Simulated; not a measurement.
# Vibrational modes of SiO₂

SiO₂, trigonal, space group P3₂21 (No. 154); a = 5.022 Å and c = 5.510 Å. Drawn are three of the zone-centre modes. The arrows give direction and relative size of each atom's displacement. Modes computed with PBE by linear response (a plane-wave cutoff of 420 eV and 6 × 6 × 4 k-points), at the computed lattice constants.

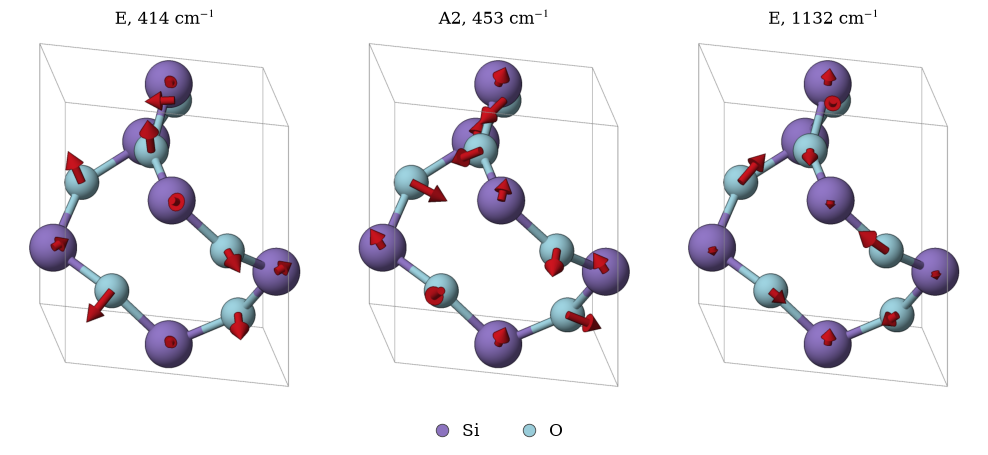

- The E mode at 414 cm⁻¹ is twofold, so the motion can also point elsewhere; in it O has 78 % of the kinetic energy.
- The A2 mode at 453 cm⁻¹: O has 77 % of the kinetic energy.
- The E mode at 1132 cm⁻¹ is twofold, so the motion can also point elsewhere; in it O has 86 % of the kinetic energy.
- For polar vibrations these are the transverse frequencies; the longitudinal partner, which the crystal's own electric field lifts, lies higher.

The run (DFPT phonons, PBE, SiO2, 9 atoms, k-mesh 6×6×4, cutoff 420 eV) took 83 s on 4 threads of Arm Neoverse V2, shared host.
